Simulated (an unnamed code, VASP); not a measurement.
# YSi: VASP beside the unnamed code, part 2 of 3

Wanted: the spread between two codes on one cell, functional and k mesh.  The cell comes out of the VASP series on this material, whose earlier steps may have relaxed, scaled or displaced it; both programs get it as it stands.

VASP 6.6.1 and the unnamed code.

So far. Step 2 (VASP: single point, r2SCAN with rVV10): The run ends at a pressure of -0.06 GPa, with forces up to 0.037 eV/Å.

### Step 3. The unnamed code: single point, r2SCAN with rVV10

Level of this step: the unnamed code beside VASP: Kohn-Sham DFT, plane waves, r2SCAN with rVV10 (unnamed code).

The unnamed code runs on its default PAW (the set named soft_2) files.

The same cell, functional, mesh and smearing now go to the unnamed code, which takes its cutoff from its data sets.

Input file input.yaml:

```yaml
crystal:
  lattice:
    - [2.1300801255, -5.26161542, 0.0]
    - [2.1300801255, 5.26161542, 0.0]
    - [0.0, 0.0, 3.8524515209]
  atoms:
    - { symbol: "Y", position: [0.1402724738, 0.8597275262, 0.25] }
    - { symbol: "Y", position: [0.8597275262, 0.1402724738, 0.75] }
    - { symbol: Si, position: [0.4244722322, 0.5755277678, 0.25] }
    - { symbol: Si, position: [0.5755277678, 0.4244722322, 0.75] }
hamiltonian:
  xc: r2scan
  pseudopotentials: { kind: paw }
  dispersion: rvv10
kpoints:
  mp_grid: { grid: [8, 8, 9] }
scf:
  occupations: { method: tetrahedron }
output:
  forces: true
  stress: true
  write_density: true
  write_potential: true
  elf: true
  volumetric_format: npy
```

Started as:

```sh
dft run input.yaml --threads 2 --pin off --max-ram 4608MiB --backend cpu --events-out ev --progress --plain --runs-dir out
```

Numbers of over 12 decimals in the logs are rounded to 6 here.

The log of the run:

```text
Warning: output.forces, output.stress, relax.cell or npt_langevin: where a Kohn–Sham band that disperses or a degenerate level is filled in part under the method tetrahedron, the forces or the stress that this run publishes need not agree with its energy (scf.occupations.method in the input reference, under Limitations); prefer a smearing scheme for the forces or the stress
Engine: dft, aarch64-unknown-linux-gnu
Pseudopotentials: kind: paw
Pseudopotential: Y, paw, valence charge 11, recommended cutoff 500 eV (meta_gga), Y.paw
Pseudopotential: Si, paw, valence charge 4, recommended cutoff 500 eV (meta_gga), Si.paw
Functional definition: r2SCAN+rVV10
  parameter k0 = 0.174
  parameter k1 = 0.065
  parameter a1 = 4.9479
  exchange = r2scan_x(k0 = k0, k1 = k1, a1 = a1)
  correlation = r2scan_c + rvv10(11.95, 0.0093)
Crystal: 4 atoms, lattice volume = 86.354 Å³
Basis set: ecut = 500 eV, 2199 PW (Γ), exchange–correlation on 192×192×128 points (64 copies of the dense FFT grid, shifted against one another)
Bands: 19, of which v1, the nominal top of the filled ones, is band 15 counted from 1 (14 counted from 0)
Symmetry: 8 space group operations
Space group: Cmcm (ITA 63), of the structure as read, at distance tolerance 4.4e-5 Å
k-points: 105 of 576
Non-local potential: Y, projectors of the file, l = 0: 3, l = 1: 2, l = 2: 2, l = 3: 1
Non-local potential: Si, projectors of the file, l = 0: 2, l = 1: 2, l = 2: 2
PAW form: soft (Blöchl's): semilocal exchange-correlation on the pseudo side does not see the compensation charge
rVV10 density: all electrons in the spheres
PAW frozen core: Y, regenerated for the run's functional (the file was generated under x = pbe(κ = 0.804, μ = 0.219515), c = pbe(β = 0.066725))
PAW frozen core: Si, regenerated for the run's functional (the file was generated under x = pbe(κ = 0.804, μ = 0.219515), c = pbe(β = 0.066725))
PAW one-centre angular grid: Y, 590 points (default); XC on 160 Gauss nodes
PAW one-centre angular grid: Si, 302 points (default); XC on 160 Gauss nodes
Initial density: superposition of atomic densities (neutral atoms: chi_scale 0, normalization atom), corrected by the library's trained network
Initial wavefunctions: pseudopotential atomic-orbital guess
Functional: x = r2scan, c = r2scan + rvv10(b = 11.95, C = 0.0093); τ floored in thin density (d = 2e-4 eV/Å³)
SCF iter   1: F=—  HF=-8997.371521 eV  |F-HF|=—  |Δ(HF+E_count)|=         —  Δρ=5.11e-3  dr2=2.24e-2  dr2_τ=1.81e-2  ethr=1.77e-3  ⟨swp⟩=6.2  Hψ=10920  notcnv=0
preconditioner: auto → Kerker (q_TF=auto, 2.288 Å⁻¹)  [metal: no gap  n_scr=20 (ndim 8)  ℏωp=15.0 eV  f_vac=0.000]
SCF iter   2: F=—  HF=-8997.465938 eV  |F-HF|=—  |Δ(HF+E_count)|=   9.44e-2  Δρ=3.53e-3  dr2=1.25e-2  dr2_τ=1.07e-4  ethr=7.47e-5  ⟨swp⟩=2.3  Hψ=4654  notcnv=0  defer=9
SCF iter   3: F=—  HF=-8997.465481 eV  |F-HF|=—  |Δ(HF+E_count)|=   4.57e-4  Δρ=6.21e-4  dr2=5.62e-4  dr2_τ=1.50e-4  ethr=4.17e-5  ⟨swp⟩=3.1  Hψ=4079  notcnv=0  defer=9
SCF iter   4: F=—  HF=-8997.465682 eV  |F-HF|=—  |Δ(HF+E_count)|=   2.02e-4  Δρ=2.93e-4  dr2=1.57e-4  dr2_τ=2.17e-6  ethr=1.87e-6  ⟨swp⟩=2.8  Hψ=3099  notcnv=0  defer=9
SCF iter   5: F=—  HF=-8997.465662 eV  |F-HF|=—  |Δ(HF+E_count)|=   2.06e-5  Δρ=5.87e-5  dr2=5.83e-6  dr2_τ=1.31e-7  ethr=5.22e-7  ⟨swp⟩=2.8  Hψ=3128  notcnv=0  defer=9
SCF iter   6: F=—  HF=-8997.465662 eV  |F-HF|=—  |Δ(HF+E_count)|=   7.83e-9  Δρ=2.71e-5  dr2=1.27e-6  dr2_τ=2.62e-8  ethr=1.94e-8  ⟨swp⟩=2.3  Hψ=3135  notcnv=0  defer=9
SCF iter   7: F=-8997.465661 eV  HF=-8997.465661 eV  |F-HF|=1.14e-8  |Δ(HF+E_count)|=   1.04e-6  Δρ=4.96e-6  dr2=2.99e-8  dr2_τ=5.56e-10  ethr=3.33e-10  ⟨swp⟩=6.8  Hψ=13652  notcnv=0
SCF 1 converged in 7 iterations: F = -8997.465661 eV  dr2 = 2.99e-8
  greatest PAW one-centre occupation: 0.996 electrons in one spin orbital (limit 2), on the Y atom at site 1 (counted from 0), in its partial waves of l = 0
SCF converged after 7 iterations
Stability not checked: this state was not tested for a lower state beside it, because cold or Methfessel-Paxton smearing, or corrected tetrahedra, fill the levels in a way that the test cannot read (fill_not_monotonic; see scf.lower_state_search)
Free energy (F): -8997.465661 eV
Harris-Foulkes:  -8997.465661 eV  (|F-HF|=1.14e-8)
Internal energy: -8997.465636 eV  (E = F + TS)
E sigma→0 (E₀):  -8997.465661 eV
Entropy (-TS):   -0.000024 eV (-0.006 meV/atom)
Fermi energy:    10.625558 eV
--- Per-component energies (eV) ---
  E_band       = -190.819444
  E_kinetic    = 694.147324
  E_local      = -1179.671419  (includes V_loc(G=0)·N_el)
  E_nonlocal   = 148.354450
  E_hartree    = 384.640735
  E_xc         = -438.074983
  E_vxc        = -547.022816  (∫ρ·V_xc dr)
  E_paw        = -6722.136176  (= ΣΔE_a)
  E_vpaw       = -103.921399  (= ΣTr[D̂ρ^β])
  E_aug_tail   = 0.000011  (compensation charges beyond the density's cutoff)
  E_vtau       = 28.013927  (kinetic-family band-sum trace: ∫τ·v_τ [+ j·A + Jᵃ·Aᵃ] dr)
  E_ewald      = -1884.264806
  E_core_change = -0.460773  (= ΣΔE_core)
  E_smearing   = -0.000024  (= −TS)
  E_closure    = -0.000000  (closes the sum)
  Σ components = -8997.465661   (vs F -8997.465661, Δ=0.00e0)
--- Forces (eV/Å), atoms counted from 1 ---
  atom   1  Y     -0.00000000    -0.03149542     0.00000000
  atom   2  Y      0.00000000     0.03149542     0.00000000
  atom   3  Si    -0.00000000     0.02863467     0.00000000
  atom   4  Si     0.00000000    -0.02863467     0.00000000
  max |Σ_I F_I| component: 0.00e0 eV/Å
--- Stress (GPa, compression-positive) ---
        0.257842      -0.000000      -0.000000
       -0.000000       0.318222       0.000000
       -0.000000       0.000000      -0.764546
  P = ⅓ Tr σ = -0.0628 GPa (-0.628 kbar)
--- Band table (eV; the first three rows and the last of 105) ---
  k-point 0: bands = [... 11 lower, 8.0466, 8.6931, 9.2583, 10.8941, 11.4032, 12.5319, 13.3335, 13.4410]
  k-point 1: bands = [... 11 lower, 7.7137, 8.0372, 10.1077, 10.7787, 10.8061, 12.2896, 13.2255, 13.4283]
  k-point 2: bands = [... 11 lower, 7.9966, 8.0262, 9.8870, 10.2357, 10.7176, 12.1111, 12.8925, 13.4807]
  k-point 104: bands = [... 11 lower, 6.9484, 8.6773, 8.9878, 10.3460, 10.8564, 12.0730, 12.6132, 12.7152]
```

Wall time 19 s (2 threads of Arm Neoverse V1, shared host); peak memory 0.82 GiB.

The run ends at a pressure of -0.06 GPa, with forces up to 0.031 eV/Å.

### Step 4. Differences

Known differences besides the PAW data sets themselves: VASP keeps PBE cores, the unnamed code makes them for the functional; the cutoff is 500 eV in the unnamed code and 400 eV in VASP. Total energies have different zeros and are not compared.

Both answers:

| quantity | unnamed code | VASP | difference |
| --- | --- | --- | --- |
| pressure (GPa) | -0.06 | -0.06 | 0.00 |

At this near-relaxed geometry the largest component of a force difference is 6 meV/Å. The unnamed code's pressure holds a Pulay correction of 0.03 GPa; VASP's holds none.

### Step 5. VASP: band structure, r2SCAN with rVV10, spin-orbit coupling

The same path points are solved in both programs, so levels can be compared one by one.

Input file INCAR:

```
SYSTEM = YSi
PREC = Accurate
ENCUT = 400
EDIFF = 1E-06
NELM = 100
ISMEAR = 0
SIGMA = 0.05
LREAL = .FALSE.
ALGO = Normal
METAGGA = R2SCAN
LUSE_VDW = .TRUE.
IVDW_NL = 2
BPARAM = 11.95
CPARAM = 0.0093
LASPH = .TRUE.
LNONCOLLINEAR = .TRUE.
MAGMOM = 0 0 0 0 0 0 0 0 0 0 0 0
NBANDS = 42
GGA_COMPAT = .FALSE.
LSORBIT = .TRUE.
LMAXMIX = 4
LORBIT = 11
LWAVE = .FALSE.
LCHARG = .FALSE.
KPAR = 4
```

Input file POSCAR:

```
YSi
1.0
    2.1300801255     -5.2616154200      0.0000000000
    2.1300801255      5.2616154200      0.0000000000
    0.0000000000      0.0000000000      3.8524515209
Y Si
2 2
Direct
    0.1402724738      0.8597275262      0.2500000000
    0.8597275262      0.1402724738      0.7500000000
    0.4244722322      0.5755277678      0.2500000000
    0.5755277678      0.4244722322      0.7500000000
```

Input file KPOINTS:

```
Automatic mesh
0
Gamma
5 5 5
0 0 0
```

Input file KPOINTS_OPT:

```
Line mode
16
Line-mode
Reciprocal
  0.00000000   0.00000000   0.00000000 GAMMA
  0.29097262   0.29097262   0.00000000 X

  0.29097262   0.29097262   0.00000000 X
  0.00000000   0.50000000   0.00000000 S

  0.00000000   0.50000000   0.00000000 S
  0.00000000   0.50000000   0.50000000 R

  0.00000000   0.50000000   0.50000000 R
  0.29097262   0.29097262   0.50000000 A

  0.29097262   0.29097262   0.50000000 A
  0.00000000   0.00000000   0.50000000 Z

  0.00000000   0.00000000   0.50000000 Z
  0.00000000   0.00000000   0.00000000 GAMMA

  0.00000000   0.00000000   0.00000000 GAMMA
 -0.50000000   0.50000000   0.00000000 Y

 -0.50000000   0.50000000   0.00000000 Y
 -0.29097262   0.70902738   0.00000000 X1

 -0.29097262   0.70902738   0.00000000 X1
 -0.29097262   0.70902738   0.50000000 A1

 -0.29097262   0.70902738   0.50000000 A1
 -0.50000000   0.50000000   0.50000000 T

 -0.50000000   0.50000000   0.50000000 T
 -0.50000000   0.50000000   0.00000000 Y

  0.00000000   0.00000000   0.50000000 Z
 -0.50000000   0.50000000   0.50000000 T
```

Potentials, in the order of the species: Y_sv and Si (PBE family, release 64).

Started as:

```sh
mpirun -np 4 vasp_ncl
```

The log of the run:

```text
[banner, memory and clock lines left out]
running    4 mpi-ranks, on    1 nodes
[...]
[... a notice as in an earlier step ...]

 [... a notice as in an earlier step ...]

 LDA part: xc-table for (None), standard interpolation
 POSCAR, INCAR and KPOINTS ok, starting setup
[...]
entering main loop
       N       E                     dE             d eps       ncg     rms          rms(c)
Total rVV10 correction in eV:      0.5324330    32.7904247
Total rVV10 correction in eV:      0.5324330    32.7904247
Total rVV10 correction in eV:      0.5324330    32.7904247
Total rVV10 correction in eV:      0.5324330    32.7904247
DAV:   1     0.924590577059E+02    0.92459E+02   -0.12434E+04  2268   0.114E+03
DAV:   2    -0.551869554974E+02   -0.14765E+03   -0.14116E+03  2624   0.293E+02
DAV:   3    -0.686024658600E+02   -0.13416E+02   -0.13181E+02  3764   0.554E+01
DAV:   4    -0.695536387421E+02   -0.95117E+00   -0.93924E+00  3288   0.149E+01
DAV:   5    -0.695926189067E+02   -0.38980E-01   -0.38955E-01  3268   0.272E+00    0.428E+01
[...]
Total rVV10 correction in eV:      0.5179812    32.7904246
   1 F= -.61327657E+02 E0= -.61326361E+02  d E =-.259208E-02  mag=    -0.0000    -0.0000     0.0000
 Start KPOINTS_OPT (optional k-point list driver)
k-point batch [1-27\192]
       N       E                     dE             ncg
DAV:   1    -0.453286806060E+04   -0.15931E+05     2276
DAV:   2    -0.869837223830E+04   -0.41655E+04     2620
DAV:   3    -0.907220400979E+04   -0.37383E+03     3716
DAV:   4    -0.909723620375E+04   -0.25032E+02     3262
[...]
DAV:   8    -0.909848785168E+04   -0.22426E-04     2732
DAV:   9    -0.909848785287E+04   -0.11904E-05     1988
DAV:  10    -0.909848785297E+04   -0.99320E-07     1736
[...]
k-point batch [190-192\192]
       N       E                     dE             ncg
DAV:   1     0.134845622437E+05   -0.28106E+04      252
DAV:   2     0.130202861625E+05   -0.46428E+03      282
DAV:   3     0.129787153119E+05   -0.41571E+02      406
DAV:   4     0.129758692895E+05   -0.28460E+01      360
DAV:   5     0.129757462192E+05   -0.12307E+00      344
DAV:   6     0.129757421894E+05   -0.40298E-02      368
DAV:   7     0.129757421351E+05   -0.54311E-04      344
DAV:   8     0.129757421332E+05   -0.18345E-05      296
DAV:   9     0.129757421332E+05   -0.20820E-07      192
```

OUTCAR, selected parts (step 5):

```text
  Total        0.0758657     -0.0299857      0.0638962      0.0000000     -0.0000000      0.0000000
  in kB        1.4075833     -0.5563425      1.1855041      0.0000000     -0.0000000      0.0000000
  external PRESSURE =       0.6789149 kB  Pullay stress =       0.0000000 kB

 POSITION                                       TOTAL-FORCE (eV/Angst)
 -----------------------------------------------------------------------------------
      2.13008      3.78550      0.96311         0.000000     -0.009200      0.000000
      2.13008     -3.78550      2.88934         0.000000      0.009200     -0.000000
      2.13008      0.79480      0.96311         0.000000      0.048623      0.000000
      2.13008     -0.79480      2.88934         0.000000     -0.048623      0.000000
 -----------------------------------------------------------------------------------
    total drift:                                0.000000     -0.000000     -0.000000

  FREE ENERGIE OF THE ION-ELECTRON SYSTEM (eV)
  ---------------------------------------------------
  free  energy   TOTEN  =       -61.3276566637 eV

  energy  without entropy=      -61.3250645811  energy(sigma->0) =      -61.32636062

 magnetization (x)
# of ion       s       p       d       f       tot
--------------------------------------------------
    1        0.000   0.000   0.000   0.000   0.000
    2        0.000   0.000   0.000   0.000   0.000
    3        0.000   0.000   0.000   0.000   0.000
    4        0.000   0.000   0.000   0.000   0.000
--------------------------------------------------
tot          0.000   0.000   0.000   0.000   0.000

 magnetization (y)
# of ion       s       p       d       f       tot
--------------------------------------------------
    1        0.000   0.000   0.000   0.000   0.000
    2        0.000   0.000   0.000   0.000   0.000
    3        0.000   0.000   0.000   0.000   0.000
    4        0.000   0.000   0.000   0.000   0.000
--------------------------------------------------
tot          0.000   0.000   0.000   0.000   0.000

 magnetization (z)
# of ion       s       p       d       f       tot
--------------------------------------------------
    1        0.000   0.000   0.000   0.000   0.000
    2        0.000   0.000   0.000   0.000   0.000
    3        0.000   0.000   0.000   0.000   0.000
    4        0.000   0.000   0.000   0.000   0.000
--------------------------------------------------
tot          0.000   0.000   0.000   0.000   0.000

[... 1 part as in an earlier step ...]

[... 2 further parts left out ...]
[key lines of the parts left out:]
E-fermi :   5.5149
```

The run ends at a pressure of 0.07 GPa, with forces up to 0.049 eV/Å.

### Step 6. The unnamed code: band structure, r2SCAN with rVV10, spin-orbit coupling

The same cell, functional, mesh and smearing now go to the unnamed code, which takes its cutoff from its data sets.

The cell comes out of the VASP series on this material, whose earlier steps may have relaxed, scaled or displaced it; both programs get it as it stands.

Input file input.yaml:

```yaml
crystal:
  lattice:
    - [2.1300801255, -5.26161542, 0.0]
    - [2.1300801255, 5.26161542, 0.0]
    - [0.0, 0.0, 3.8524515209]
  atoms:
    - { symbol: "Y", position: [0.1402724738, 0.8597275262, 0.25] }
    - { symbol: "Y", position: [0.8597275262, 0.1402724738, 0.75] }
    - { symbol: Si, position: [0.4244722322, 0.5755277678, 0.25] }
    - { symbol: Si, position: [0.5755277678, 0.4244722322, 0.75] }
hamiltonian:
  xc: r2scan
  pseudopotentials: { kind: paw_fr }
  dispersion: rvv10
magnetization:
  noncollinear: true
  spin_orbit: true
kpoints:
  mp_grid: { grid: [5, 5, 5] }
  band_path:
    path:
      - [0.0, 0.0, 0.0]
      - [0.11639, 0.11639, 0.0]
      - [0.25218, 0.25218, 0.0]
      - [0.23278, 0.33278, 0.0]
      - [0.09699, 0.43032, 0.0]
      - [0.0, 0.5, 0.0]
      - [0.0, 0.5, 0.23333]
      - [0.0, 0.5, 0.46667]
      - [0.07759, 0.44426, 0.5]
      - [0.21338, 0.34671, 0.5]
      - [0.27157, 0.27157, 0.5]
      - [0.13579, 0.13579, 0.5]
      - [0.0, 0.0, 0.5]
      - [0.0, 0.0, 0.33333]
      - [0.0, 0.0, 0.1]
      - [-0.06667, 0.06667, 0.0]
      - [-0.3, 0.3, 0.0]
      - [-0.5, 0.5, 0.0]
      - [-0.41639, 0.58361, 0.0]
      - [-0.31884, 0.68116, 0.0]
      - [-0.29097, 0.70903, 0.1]
      - [-0.29097, 0.70903, 0.33333]
      - [-0.29097, 0.70903, 0.5]
      - [-0.38852, 0.61148, 0.5]
      - [-0.48606, 0.51394, 0.5]
      - [-0.5, 0.5, 0.36667]
      - [-0.5, 0.5, 0.13333]
      - [-0.03333, 0.03333, 0.5]
      - [-0.26667, 0.26667, 0.5]
      - [-0.5, 0.5, 0.5]
    npoints: 1
scf:
  occupations: { method: gaussian, width: 0.05 }
  n_extra_bands: 16
output:
  forces: true
  stress: true
  eigenvalues: true
```

Started as:

```sh
dft run input.yaml --threads 2 --pin off --max-ram 4608MiB --backend cpu --events-out ev --progress --plain --runs-dir out
```

The log of the run:

```text
[...]
non-collinear run that drives no moment, with spin-orbit: no starting moment large enough to seed its density (crystal.atoms[].spin), no starting occupations that ask for one, no magnetisation constraint and no magnetic field, so the semilocal B_xc is pinned to zero
Crystal: 4 atoms, lattice volume = 86.354 Å³
[...]
k-point 1: bands = [... 26 lower, 10.0670, 10.0670, 10.3903, 10.3903, 10.6752, 10.6752, 12.0767, 12.0767, ... 12 higher]
  k-point 2: bands = [... 26 lower, 8.7570, 8.7570, 9.2555, 9.2555, 10.0431, 10.0431, 13.4968, 13.4968, ... 12 higher]
  k-point 26: bands = [... 26 lower, 9.1284, 9.1284, 10.0656, 10.0656, 10.8840, 10.8840, 12.0354, 12.0354, ... 12 higher]
[key lines of the parts left out:]
SCF converged after 8 iterations
Magnetization: |M| = 0.0000 μB,  M = (+0.0000, +0.0000, +0.0000) μB
Free energy (F): -8987.700225 eV
Fermi energy:    10.486266 eV
P = ⅓ Tr σ = 0.0633 GPa (0.633 kbar)
```

It took 53 s on 2 threads; peak memory 1 GiB.

### Step 7. Differences

What differs besides the data sets and the points named for the pairs above, as far as they apply: spin-orbit coupling enters by fully relativistic files in the unnamed code and inside the spheres in VASP. Total energies have different zeros and are not compared.

Compared:

| quantity | unnamed code | VASP | difference |
| --- | --- | --- | --- |
| pressure (GPa) | 0.06 | 0.07 | 0.00 |

Forces (eV/Å; atoms numbered as in POSCAR):

| atom | unnamed code x, y, z | VASP x, y, z |
| --- | --- | --- |
| Y1 | 0.000, -0.003, 0.000 | 0.000, -0.009, 0.000 |
| Y2 | 0.000, 0.003, 0.000 | 0.000, 0.009, 0.000 |
| Si3 | 0.000, 0.050, 0.000 | 0.000, 0.049, 0.000 |
| Si4 | 0.000, -0.050, 0.000 | 0.000, -0.049, 0.000 |

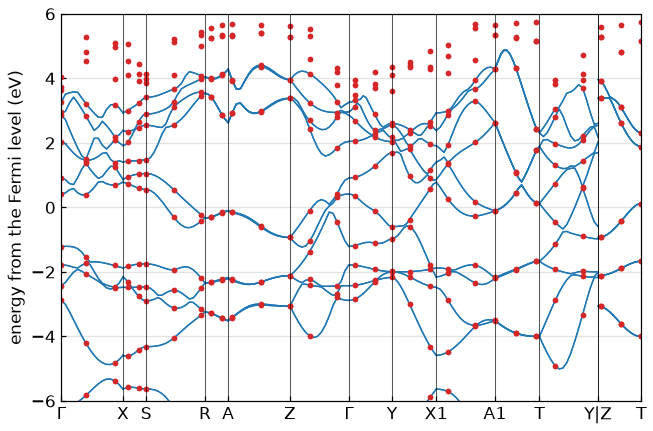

Bands from VASP (lines) and levels from the unnamed code (dots). Dots without a line are higher empty bands that the VASP plot leaves out.

The forces differ by 2.6 meV/Å r.m.s., which is 12.9 % of the r.m.s. force of 0.02 eV/Å (both taken over all components). Levels from 3 eV below to 2 eV above the Fermi level differ by 5 meV r.m.s. and 15 meV at most; each VASP level is matched to the nearest of the unnamed code, which flatters the figure a little. The unnamed code's pressure holds a Pulay correction of 0.03 GPa; VASP's holds none.

[end of part 2 of 3]

[Lines on the potential files, build, host, timing and source positions are cut from VASP's logs without a mark.]

[Logs are printed without paths, hosts, clocks, repeated set-up lines and the standing remarks that a program may print on its own settings, such as how far it seeks lower states.]

[Hosts, paths, dates, database ids (printed as entryN), source tags and the programs' standing remarks are cut or masked in the printed files.]
